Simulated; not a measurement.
# The crystal structure of Cs₂SnBr₆

Cs₂SnBr₆, cubic, space group Fm3̄m (No. 225); a = 10.486 Å. The picture shows the structure after relaxing cell and atoms with LDA.

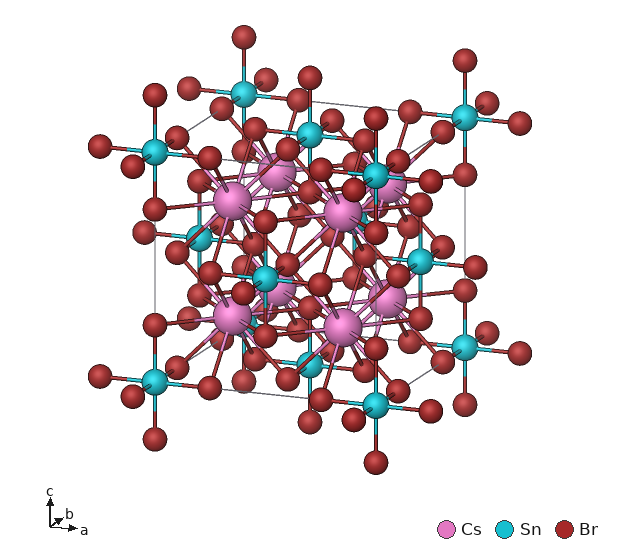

Atoms beyond the cell are drawn where they complete the neighbours of those inside.

Around each Cs lie twelve Br, at the corners of a regular cuboctahedron, 3.71 Å away. Each Sn has six Br neighbours, 2.60 Å away, at the corners of a regular octahedron. The CsBr₁₂ cuboctahedra share faces and corners with one another. No two SnBr₆ octahedra have an atom in common. Each Br is bound to four Cs and one Sn. The bonds link all atoms into one three-dimensional net.

The conventional cell holds 4 formula units in 1153.0 Å³, which makes a density of 4.98 g/cm³.

The run (cell relaxation, LDA, Cs2SnBr6, 9 atoms, k-mesh 6×6×6, cutoff 420 eV) took 37 s on 4 threads of Arm Neoverse V1, shared host.
